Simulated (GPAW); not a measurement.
## Near-edge structure at the Cu K edge of Cu3N (Pm-3m)

What does one-electron theory with a core hole give for the Cu K edge of Cu3N (Pm-3m)?

Program: GPAW 26.7.0. Level of theory: X-ray absorption from dipole matrix elements to empty bands, plane-wave PAW PBE. Results are calculated unless marked as measured.

The database entry behind the starting cell differs from later determinations by our own check (0.1 to 0.3 % short, probably kX units), so it need not match the best structure at ambient conditions.

## (1) The starting structure

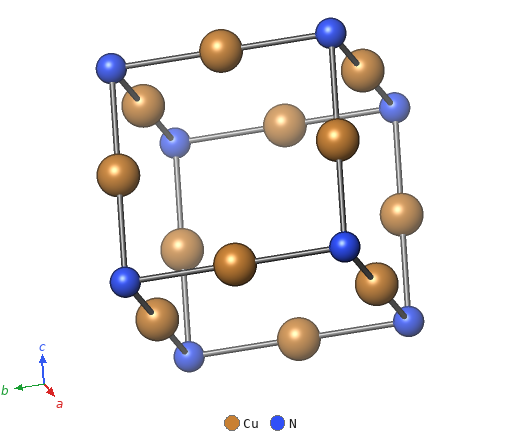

Start, viewed from a free direction; copper orange, nitrogen blue. Some periodic images of atoms are drawn too.

Coordinates:

```xyz
4
Lattice="3.8070 0.0000 0.0000 0.0000 3.8070 0.0000 0.0000 0.0000 3.8070" Properties=species:S:1:pos:R:3 pbc="T T T"
Cu    0.0000    0.0000    1.9035
Cu    0.0000    1.9035    0.0000
Cu    1.9035    0.0000    0.0000
N     0.0000    0.0000    0.0000
```

## (2) The field without a hole

The ground state comes first: it tells whether the system has a gap, which decides how the excited electron is treated.

scf.py reads:

```python
import numpy as np
from ase import Atoms
from ase.parallel import parprint, paropen
from gpaw import GPAW, PW, FermiDirac, Mixer, MixerDif, setup_paths
from gpaw.test import gen
setup_paths.insert(0, '.')
gen('Cu', name='nch1s', xcname='PBE', corehole=(1, 0, 0), write_xml=True)
from gpaw.mpi import world
world.barrier()

atoms = Atoms('Cu3N',
    cell=[[3.807, 0, 0],
     [0, 3.807, 0],
     [0, 0, 3.807]],
    scaled_positions=[[0, 0, 0.5],
     [0, 0.5, 0],
     [0.5, 0, 0],
     [0, 0, 0]],
    pbc=True)
atoms.calc = calc = GPAW(legacy_gpaw=True, mode=PW(500), xc='PBE', setups={0: 'nch1s'},
    kpts={'size': (7, 7, 7), 'gamma': True}, occupations=FermiDirac(0.05),
    charge=0, mixer=Mixer(0.1, 5, 50), maxiter=150,
    convergence={'density': 0.0001}, txt='scf.txt')
energy = atoms.get_potential_energy() + calc.get_reference_energy()
ef = calc.get_fermi_level()
out = dict(energy=energy, fermi=ef, forces=atoms.get_forces().tolist())
parprint(f'all-electron energy {energy:.4f} eV, Fermi level {ef:.4f} eV')
ev = np.array([[calc.get_eigenvalues(k, s) for k in range(len(calc.get_ibz_k_points()))] for s in range(calc.get_number_of_spins())])
out['homo'], out['lumo'], out['counts'] = ev[ev < ef].max(), ev[ev > ef].min(), sorted(set((ev < ef).sum((0, 2)).tolist()))
out['filled'] = (ev[:, 0] < ef).sum(1).tolist()
import json
with paropen('out.json', 'w') as f:
    json.dump(out, f)
```

Command:

```sh
> OMP_NUM_THREADS=1 mpirun -n 4 gpaw python scf.py
```

Numbers of over 12 decimals in the logs are rounded to 6 here.

Output:

```text
Input parameters:
  convergence: {density: 0.0001}
  kpts: {gamma: True,
         size: (7, 7, 7)}
  maxiter: 150
  mixer: {backend: pulay,
          beta: 0.1,
          method: separate,
          nmaxold: 5,
          weight: 50}
  mode: {ecut: 500.0,
         name: pw}
  occupations: {fixmagmom: False,
                name: fermi-dirac,
                width: 0.05}
  setups: {0: nch1s}
  xc: PBE

Initialize ...

[... PAW data sets ...]

Reference energy: -136546.077701  # eV

Spin-paired calculation

[... convergence settings ...]
Symmetries present (total): 16
  [... symmetry matrices ...]

343 k-points: 7 x 7 x 7 Monkhorst-Pack grid
40 k-points in the irreducible part of the Brillouin zone
       k-points in crystal coordinates                weights
   0:     0.00000000    0.00000000    0.00000000          1/343
   1:     0.00000000    0.00000000    0.14285714          2/343
   2:     0.00000000    0.00000000    0.28571429          2/343
   3:     0.00000000    0.00000000    0.42857143          2/343
   4:     0.14285714    0.00000000    0.00000000          4/343
   5:     0.14285714    0.00000000    0.14285714          8/343
   6:     0.14285714    0.00000000    0.28571429          8/343
   7:     0.14285714    0.00000000    0.42857143          8/343
   8:     0.14285714    0.14285714    0.00000000          4/343
   9:     0.14285714    0.14285714    0.14285714          8/343
          ...
  39:     0.42857143    0.42857143    0.42857143          8/343

Wave functions: Plane wave expansion
  Cutoff energy: 500.000 eV
  Number of coefficients (min, max): 1365, 1418
  Pulay-stress correction: 0.000000 eV/Ang^3 (de/decut=0.000000)
  Using FFTW library
  Wavefunction extrapolation:
    Improved wavefunction reuse through dual PAW basis

Occupation numbers: Fermi-Dirac:
  width: 0.0500  # eV

Eigensolver
   Davidson(niter=2)

Densities:
  Coarse grid: 20*20*20 grid
  Fine grid: 40*40*40 grid
  Total Charge: 0.000000

Density mixing:
  Method: separate
  Backend: pulay
  Linear mixing parameter: 0.1
  old densities: 5
  Width of damping distribution: 1.1
  Damping of long wavelength oscillations: 50

[... Hamiltonian set-up ...]
Number of atoms: 4
Number of atomic orbitals: 31
Number of bands in calculation: 27
Number of valence electrons: 38
Bands to converge: occupied

... initialized

Initializing position-dependent things.

Density initialized from atomic densities
Creating initial wave functions:
  27 bands from LCAO basis set

Positions:
   0 Cu     0.000000    0.000000    1.903500    ( 0.0000,  0.0000,  0.0000)
   1 Cu     0.000000    1.903500    0.000000    ( 0.0000,  0.0000,  0.0000)
   2 Cu     1.903500    0.000000    0.000000    ( 0.0000,  0.0000,  0.0000)
   3 N      0.000000    0.000000    0.000000    ( 0.0000,  0.0000,  0.0000)

Unit cell:
           periodic     x           y           z      points  spacing
  1. axis:    yes    3.807000    0.000000    0.000000    20     0.1903
  2. axis:    yes    0.000000    3.807000    0.000000    20     0.1903
  3. axis:    yes    0.000000    0.000000    3.807000    20     0.1903

  Lengths:   3.807000   3.807000   3.807000
  Angles:   90.000000  90.000000  90.000000

Effective grid spacing dv^(1/3) = 0.1903

iter:   1   -21.853489
iter:   2   -18.876146   -1.40  -1.19
iter:   3   -17.674746   -1.28  -1.43
iter:   4   -17.578537   -2.14  -1.70
iter:   5   -17.553063   -3.41  -1.89
iter:   6   -17.527562   -2.95  -2.02
iter:   7   -17.527013   -4.00  -3.00
iter:   8   -17.526962c  -4.79  -3.13
iter:   9   -17.526947c  -4.43  -3.08
iter:  10   -17.526944c  -6.02  -3.74
iter:  11   -17.526948c  -6.62  -3.94
iter:  12   -17.526947c  -7.61c -4.09c

Converged after 12 iterations.

Dipole moment: (0.000000, -0.000000, -0.000000) |e|*Ang

Energy contributions relative to reference atoms: (reference = -136546.077701)

Kinetic:        -19.247178
Potential:      +12.748569
External:        +0.000000
XC:             -11.164030
Entropy (-ST):   -0.000009
Local:           +0.135697
SIC:             +0.000000
--------------------------
Free energy:    -17.526951
Extrapolated:   -17.526947

Showing only first 2 kpts
 Kpt  Band  Eigenvalues  Occupancy
  0    17      3.70293    2.00000
  0    18      3.75207    2.00000
  0    19      6.52643    0.00000
  0    20     10.85322    0.00000

  1    17      3.76275    2.00000
  1    18      3.76275    2.00000
  1    19      6.75411    0.00000
  1    20     10.00612    0.00000

Fermi level: 5.80603

Gap: 0.977 eV
Transition (v -> c):
  (s=0, k=39, n=18, [0.43, 0.43, 0.43]) -> (s=0, k=27, n=19, [0.43, 0.00, 0.43])
Direct/indirect transitions are different
Direct gap: 1.364 eV
Transition at: (s=0, k=35, n=18, [0.43, 0.29, 0.43])

Forces in eV/Ang:
  0 Cu   -0.00000   -0.00000    0.00000
  1 Cu    0.00000   -0.00000    0.00000
  2 Cu   -0.00000    0.00000    0.00000
  3 N     0.00000    0.00000    0.00000
Scalar-relativistic atomic PBE calculation for Cu (Copper, Z=29)
Core hole in 1s state (1s occupation: 2.0)
600 radial gridpoints.
|------------------------------------------------|
|------------------------------------------------|
[... the atom generator's iteration count ...]

Energy contributions:
-------------------------
Kinetic:    +1678.611141
XC:           -67.527614
Potential:  -3265.591404
-------------------------
Total:      -1654.507877

state      eigenvalue         ekin         rmax
-----------------------------------------------
1s^2.0 :  -325.121997   419.986041        0.034
2s^2.0 :   -39.032692    78.951233        0.197
2p^6.0 :   -33.699602    76.932155        0.158
3s^2.0 :    -4.213622    17.275202        0.613
3p^6.0 :    -2.651474    15.140742        0.619
3d^10.0:    -0.185175     9.262459        0.603
4s^1.0 :    -0.169359     1.124220        2.272
4p^0.0 :    -0.025646     0.342859        3.660
-----------------------------------------------
(units: Bohr and Hartree)

Generating PAW setup
Kinetic energy of the core from tauc = 1599.969938459646
Cutoffs:
rc(s)=2.200
rc(p)=2.200
rc(d)=2.000
rc(vbar)=1.800
rc(comp)=2.000
rc(nct)=2.200

Kinetic energy of the core states: 1584.862336
Charge: 0.0
Core electrons: 18.0
Valence electrons: 11.0
Pseudo-core charge: 0.379143
Shape function alpha=2.500
Pseudo-electron charge 4.194501
state    eigenvalue         norm
--------------------------------
4s(1) :    -0.169359     1.055123
*s    :     0.830641
4p(0) :    -0.025646     1.001365
*p    :     0.974354
3d(10):    -0.185175     0.276023
*d    :     0.814825
--------------------------------

Diagonalizing with gridspacing h=0.050

state   all-electron     PAW
-------------------------------
4s:      -0.169359    -0.169444
4p:      -0.025646    -0.025509
3d:      -0.185175    -0.185614
*f:                    0.070264
-------------------------------
all-electron energy -136563.6046 eV, Fermi level 5.8060 eV
```

The job ended after 8.5 s (4 MPI ranks of Arm Neoverse V2, shared host; peak memory 0.19 GiB; 34 s of CPU time).

The mesh shows a gap of 0.98 eV, so the hole is first treated in a charged cell, without the excited electron.

## (3) Spectrum without a core hole, Cu atom 1

This cheap baseline ignores the attraction of the hole: it shows the absorber's empty states as they are in the ground state. The data set with a hole of occupation 0 only carries the core orbital.

The absorber has 2 N at 1.90 Å (linear, site symmetry 4/mmm).

xas.py reads:

```python
import numpy as np
from ase import Atoms
from ase.parallel import parprint, paropen
from gpaw import GPAW, PW, FermiDirac, Mixer, MixerDif, setup_paths
from gpaw.test import gen
setup_paths.insert(0, '.')
gen('Cu', name='nch1s', xcname='PBE', corehole=(1, 0, 0), write_xml=True)
from gpaw.mpi import world
world.barrier()

atoms = Atoms('Cu3N',
    cell=[[3.807, 0, 0],
     [0, 3.807, 0],
     [0, 0, 3.807]],
    scaled_positions=[[0, 0, 0.5],
     [0, 0.5, 0],
     [0.5, 0, 0],
     [0, 0, 0]],
    pbc=True)
atoms.calc = calc = GPAW(legacy_gpaw=True, mode=PW(500), xc='PBE', setups={0: 'nch1s'},
    kpts={'size': (7, 7, 7), 'gamma': True}, occupations=FermiDirac(0.02),
    charge=0, mixer=Mixer(0.1, 5, 50), maxiter=150,
    convergence={'density': 0.0001}, txt='scf.txt')
energy = atoms.get_potential_energy() + calc.get_reference_energy()
ef = calc.get_fermi_level()
out = dict(energy=energy, fermi=ef, forces=atoms.get_forces().tolist())
parprint(f'all-electron energy {energy:.4f} eV, Fermi level {ef:.4f} eV')
ev = np.array([[calc.get_eigenvalues(k, s) for k in range(len(calc.get_ibz_k_points()))] for s in range(calc.get_number_of_spins())])
out['homo'], out['lumo'], out['counts'] = ev[ev < ef].max(), ev[ev > ef].min(), sorted(set((ev < ef).sum((0, 2)).tolist()))
out['filled'] = (ev[:, 0] < ef).sum(1).tolist()

from ase.units import Ha
from gpaw.xas import dipole_matrix_elements
nb = int(calc.get_number_of_electrons() / 2) + 36
top = nb
nscf = calc.fixed_density(kpts={'size': (5, 5, 5), 'gamma': True},
    convergence={'eigenstates': 1.0}, txt='nscf.txt')
nscf.diagonalize_full_hamiltonian(nbands=nb)
cell = atoms.cell.array
ops = [cell.T @ U.T @ np.linalg.inv(cell.T) for U in nscf.wfs.kd.symmetry.op_scc]
filled = [19]  # bands filled in the ground state, by spin
E = np.arange(-25, 34, 0.1)
fwhm = np.interp(E, [4, 25], [1.55, 3.5])
Y, X, zero, highest = 0, 0, 1e9, 1e9
for spin in range(nscf.get_number_of_spins()):
    wfs = nscf.wfs
    A = dipole_matrix_elements(wfs.setups[0])
    eps = np.zeros((wfs.kd.nibzkpts, nb))
    d = np.zeros((3, A.shape[1], wfs.kd.nibzkpts, nb), complex)
    for kpt in wfs.kpt_u:
        if kpt.s == spin and 0 in kpt.P_ani:
            eps[kpt.k] = kpt.eps_n * Ha
            d[:, :, kpt.k] = (kpt.weight * wfs.nspins / 2) ** 0.5 * np.inner(A, kpt.P_ani[0])
    world.sum(eps)
    world.sum(d)
    T = np.einsum('amkn,bmkn->abkn', d, d.conj()).real
    T = sum(np.einsum('ai,ijkn,bj->abkn', R, T, R) for R in ops) / len(ops)
    empty = np.ones_like(eps, bool) & (np.arange(nb) >= filled[spin])
    zero, highest = min(zero, eps[empty].min()), min(highest, eps[:, top - 1].min())
    lines = [(eps, T, empty)] if spin == 0 else lines + [(eps, T, empty)]
for eps, T, empty in lines:
    f = np.einsum('aakn->akn', T).reshape(3, -1)
    x = eps.ravel() - zero
    w = np.interp(x, E, fwhm) / 2.35482
    g = np.exp(-0.5 * ((E[:, None] - x) / w) ** 2) / (w * (2 * np.pi) ** 0.5)
    Y = Y + (f * empty.ravel()) @ g.T
    X = X + (f * ~empty.ravel()) @ g.T
out.update(E=E.round(2).tolist(), xas=Y.tolist(), xes=X.tolist(), zero=zero, valid=highest - zero, nk=len(eps), nb=nb)
for i in range(0, len(E), 10):
    parprint(f'{E[i]:7.2f}', *(f'{v:10.3e}' for v in Y[:, i]))
import json
with paropen('out.json', 'w') as f:
    json.dump(out, f)
```

Command:

```sh
> OMP_NUM_THREADS=1 mpirun -n 4 gpaw python xas.py
```

Output:

```text
Input parameters:
  convergence: {density: 0.0001}
  kpts: {gamma: True,
         size: (7, 7, 7)}
  maxiter: 150
  mixer: {backend: pulay,
          beta: 0.1,
          method: separate,
          nmaxold: 5,
          weight: 50}
  mode: {ecut: 500.0,
         name: pw}
  occupations: {fixmagmom: False,
                name: fermi-dirac,
                width: 0.02}
  setups: {0: nch1s}
  xc: PBE

Initialize ...

[...]
*d    :     0.814825
--------------------------------

Diagonalizing with gridspacing h=0.050

state   all-electron     PAW
-------------------------------
4s:      -0.169359    -0.169444
4p:      -0.025646    -0.025509
3d:      -0.185175    -0.185614
*f:                    0.070264
-------------------------------
all-electron energy -136563.6047 eV, Fermi level 5.8036 eV
[...]
32.00  1.599e-07  1.599e-07  1.526e-07
  33.00  1.537e-07  1.537e-07  1.582e-07
[key lines of the parts left out:]
Converged after 12 iterations.
Dipole moment: (-0.000000, -0.000000, -0.000000) |e|*Ang
Free energy:    -17.526950
Fermi level: 5.80362
```

Elapsed: 42 s, on 4 MPI ranks; peak memory 0.44 GiB; 2.8 min of CPU time.

The Cu K spectrum, Cu atom 1, no core hole (energy from the lowest empty level; intensity scaled to a mean of 1 over the first 20 eV):

```
E (eV)  intensity
  -2.0       0.00
  -0.5       0.12
   1.0       0.35
   2.5       0.60
   4.0       0.45
   5.5       0.72
   7.0       1.12
   8.5       0.93
  10.0       0.98
  11.5       1.13
  13.0       1.12
  14.5       1.20
  16.0       1.40
  17.5       1.58
  19.0       1.46
  20.5       1.44
  22.0       1.40
  23.5       1.31
  25.0       1.12
  26.5       0.97
  28.0       0.91
  29.5       0.90
  31.0       0.94
```

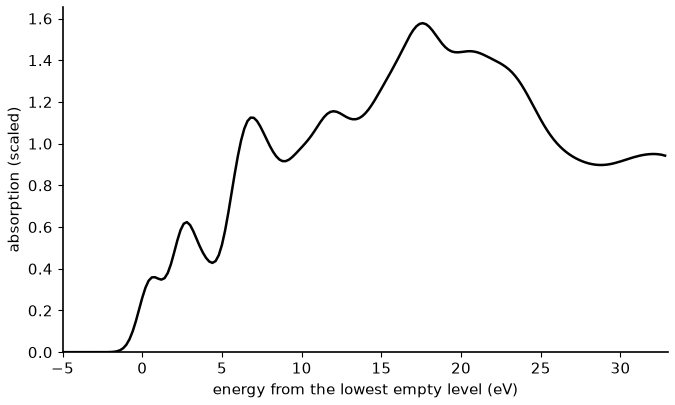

The Cu K edge, Cu atom 1, no core hole: main maxima at 6.8, 12.0 and 17.6 eV.

Main maxima below 30 eV (height): 2.8 eV (0.62), 6.8 eV (1.12), 12.0 eV (1.16) and 17.6 eV (1.58). A K edge sees empty p states on the absorber.

The same matrix elements for filled bands give the Cu K emission of Cu atom 1 (ground-state approximation; energy from the lowest empty level, largest value 1):

```
E (eV)  emission
 -24.0      0.00
 -22.5      0.00
 -21.0      0.00
 -19.5      0.00
 -18.0      0.19
 -16.5      0.20
 -15.0      0.00
 -13.5      0.00
 -12.0      0.00
 -10.5      0.00
  -9.0      0.19
  -7.5      0.92
  -6.0      0.53
  -4.5      0.50
  -3.0      0.52
  -1.5      0.35
   0.0      0.01
   1.5      0.00
   3.0      0.00
```

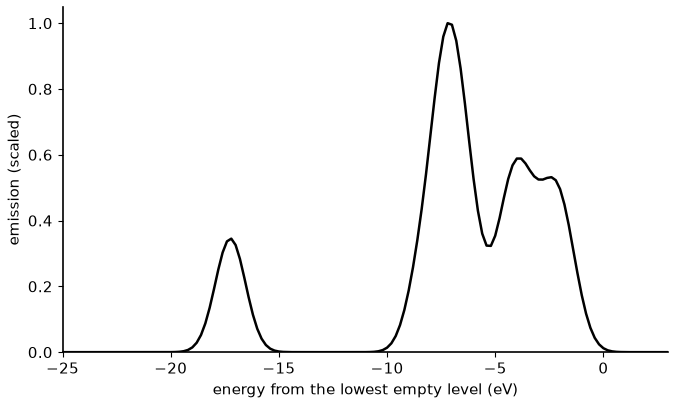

X-ray emission from the filled bands.

Emission maxima: -17.2 eV (0.35), -7.2 eV (1.00) and -4.0 eV (0.59).

## (4) Reference energy of the supercell

The photon energy needs a difference of total energies, so the cell and mesh of the coming hole run are first run without a hole.

Edit scf.py of step 2 so:

```diff
@@ -10,13 +10,25 @@
 
-atoms = Atoms('Cu3N',
-    cell=[[3.807, 0, 0],
-     [0, 3.807, 0],
-     [0, 0, 3.807]],
-    scaled_positions=[[0, 0, 0.5],
-     [0, 0.5, 0],
-     [0.5, 0, 0],
-     [0, 0, 0]],
+atoms = Atoms('Cu12N4',
+    cell=[[3.807, 3.807, 3.807],
+     [-3.807, 3.807, -3.807],
+     [-3.807, 3.807, 3.807]],
+    scaled_positions=[[0, 0.75, 0.25],
+     [0.5, 0.25, 0.25],
+     [0, 0.25, 0.75],
+     [0.5, 0.75, 0.75],
+     [0.25, 0.25, 0],
+     [0.75, 0.75, 0],
+     [0.25, 0.75, 0.5],
+     [0.75, 0.25, 0.5],
+     [0.25, 0, 0.75],
+     [0.75, 0.5, 0.75],
+     [0.25, 0.5, 0.25],
+     [0.75, 0, 0.25],
+     [0, 0, 0],
+     [0.5, 0.5, 0],
+     [0, 0.5, 0.5],
+     [0.5, 0, 0.5]],
     pbc=True)
 atoms.calc = calc = GPAW(legacy_gpaw=True, mode=PW(500), xc='PBE', setups={0: 'nch1s'},
-    kpts={'size': (7, 7, 7), 'gamma': True}, occupations=FermiDirac(0.05),
+    kpts={'size': (4, 4, 4), 'gamma': True}, occupations=FermiDirac(0.02),
     charge=0, mixer=Mixer(0.1, 5, 50), maxiter=150,
```

Command:

```sh
> OMP_NUM_THREADS=1 mpirun -n 4 gpaw python scf.py
```

Output:

```text
Input parameters:
  convergence: {density: 0.0001}
  kpts: {gamma: True,
         size: (4, 4, 4)}
  maxiter: 150
  mixer: {backend: pulay,
          beta: 0.1,
          method: separate,
          nmaxold: 5,
          weight: 50}
  mode: {ecut: 500.0,
         name: pw}
  occupations: {fixmagmom: False,
                name: fermi-dirac,
                width: 0.02}
  setups: {0: nch1s}
  xc: PBE

Initialize ...

[...]
*s    :     0.830641
4p(0) :    -0.025646     1.001365
*p    :     0.974354
3d(10):    -0.185175     0.276023
*d    :     0.814825
--------------------------------

Diagonalizing with gridspacing h=0.050

state   all-electron     PAW
-------------------------------
4s:      -0.169359    -0.169444
4p:      -0.025646    -0.025509
3d:      -0.185175    -0.185614
*f:                    0.070264
-------------------------------
all-electron energy -546254.3902 eV, Fermi level 5.6446 eV
[key lines of the parts left out:]
Converged after 13 iterations.
Dipole moment: (-0.000000, -0.000000, -0.000000) |e|*Ang
Free energy:    -70.081537
Fermi level: 5.64464
```

It took 64 s on 4 MPI ranks; peak memory 0.37 GiB; 4.3 min of CPU time.

Reference energy: -546254.390 eV with the cores included.

(Part 1 of 2 ends here.)

[Banner, clock and machine lines of the logs are left out without a mark of their own.]

[Logs are printed without paths, hosts, clocks, repeated set-up lines and the standing remarks that a program may print on its own settings, such as how far it seeks lower states.]

[Hosts, paths, dates, database ids (printed as entryN), source tags and the programs' standing remarks are cut or masked in the printed files.]

[Lists of maxima count a maximum above −3 eV only where it reaches 4 % of the highest in the window and stands out from its surroundings by 2 % of it (1.5 % where it reaches 55 %); shoulders and weaker maxima are passed over, and of the rest the first, up to two pre-edge ones and the few strongest are named.]
